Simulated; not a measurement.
## Si3N2H9O: single-point calculation

Si3N2H9O, multiplicity 2, computed with UKS PBE-QIDH (frozen core)/def2-TZVPP.

The geometry comes from this level: PBE0-D4/def2-TZVP.

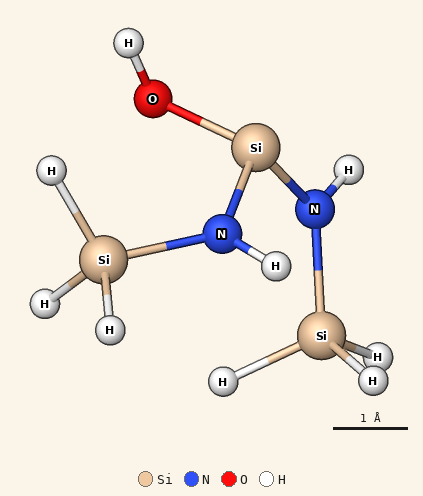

Figure 1. The input geometry (ball-and-stick view, seen at a tilt). Bond lengths as drawn: H–N 1.01 Å, H–O 0.96 Å, H–Si 1.48 to 1.49 Å, N–Si 1.71 to 1.73 Å and O–Si 1.65 Å.

## Key numbers

- outcome: converged
- total energy: −28789.2280 eV
- mean-field energy: −28778.8694 eV
- ⟨S²⟩: 0.753
- SCF solution under orbital rotations: stable
- hardware: 4 CPU threads and a GPU, shared host
- wall time: 8 s (CPU time 8.2 s)
- peak memory: 1.6 GiB

## Input file
```yaml
crystal:
  periodic: [false, false, false]
  atoms:
    - {symbol: Si, position_ang: [0.344780, -0.604448, 0.402557]}
    - {symbol: N, position_ang: [1.255524, -0.386079, -1.031506]}
    - {symbol: Si, position_ang: [0.860130, 0.729321, -2.298499]}
    - {symbol: N, position_ang: [-1.113260, 0.291018, 0.199072]}
    - {symbol: Si, position_ang: [-1.647841, 1.599459, 1.204994]}
    - {symbol: O, position_ang: [1.133544, 0.069184, 1.691286]}
    - {symbol: H, position_ang: [2.088015, -0.941566, -1.158460]}
    - {symbol: H, position_ang: [0.802729, 2.133469, -1.817861]}
    - {symbol: H, position_ang: [1.921869, 0.607374, -3.332602]}
    - {symbol: H, position_ang: [-0.449623, 0.412197, -2.930840]}
    - {symbol: H, position_ang: [-1.776998, -0.043256, -0.484284]}
    - {symbol: H, position_ang: [-0.762597, 2.785516, 1.089278]}
    - {symbol: H, position_ang: [-3.018371, 1.961949, 0.757901]}
    - {symbol: H, position_ang: [-1.702475, 1.206983, 2.639590]}
    - {symbol: H, position_ang: [0.923201, -0.288741, 2.555849]}
basis:
  gaussian: {orbitals: def2-TZVPP}
magnetization: {spin_polarized: true, initial_magnetization: 1}
hamiltonian: {xc: {name: PBE-QIDH}}
```

Run as:
```bash
dft run in.yaml --threads 4 --pin off --events-out ev --progress --plain --max-ram 66560MiB --backend cuda --devices 0, --max-vram 37GiB
```

## Output
```
Functional definition: PBE-QIDH
  name "PBE-QIDH"
  cite "Brémond, Sancho-García, Pérez-Jiménez & Adamo, J. Chem. Phys. 141, 031101 (2014) doi:10.1063/1.4890314"
  cite "Perdew, Burke & Ernzerhof, Phys. Rev. Lett. 77, 3865 (1996) doi:10.1103/PhysRevLett.77.3865"
  parameter a = 3^(-1/3)
  parameter c = 1/3
  exchange = (1 - a)*pbe_x + a*exact_x
  correlation = (1 - c)*pbe_c + c*(mp2_os + mp2_ss)
2006 factors; integrals over basis functions are off by at most 1.1e-3 eV
mean field evaluation 1: about -28770.3489 eV, gradient 4.7e1 eV
mean field evaluation 2: about -28770.3523 eV, gradient 4.7e1 eV
mean field evaluation 4: about -28778.7879 eV, gradient 3.0e0 eV
mean field evaluation 8: about -28778.8691 eV, gradient 1.3e-1 eV
mean field evaluation 16: about -28778.8694 eV, gradient 5.0e-4 eV
mean field -28778.86939873 eV, -1057.6039433849 hartree, gradient 5.4e-6 eV, S^2 0.752974; 0 other end points of the search recorded, 0 dependent functions left out
18 core orbitals not correlated: weight in the atoms' cores, before any rotation towards them, 1.000 or more for the frozen orbitals, at most 0.000 for the correlated occupied ones
reference -28778.86941555 eV, -1057.6039440031 hartree; 19, 18 occupied and 308, 309 virtual orbitals, 2006 factors
second order -31.07587647 eV of doubles, -0.00000000 eV of singles
Total energy: -28789.22804104 eV, -1057.9846164686 hartree
```

Hardware used: one NVIDIA H100 GPU, with 4 threads of AMD EPYC 7R13. The machine and GPU were shared, and the program was a development build.
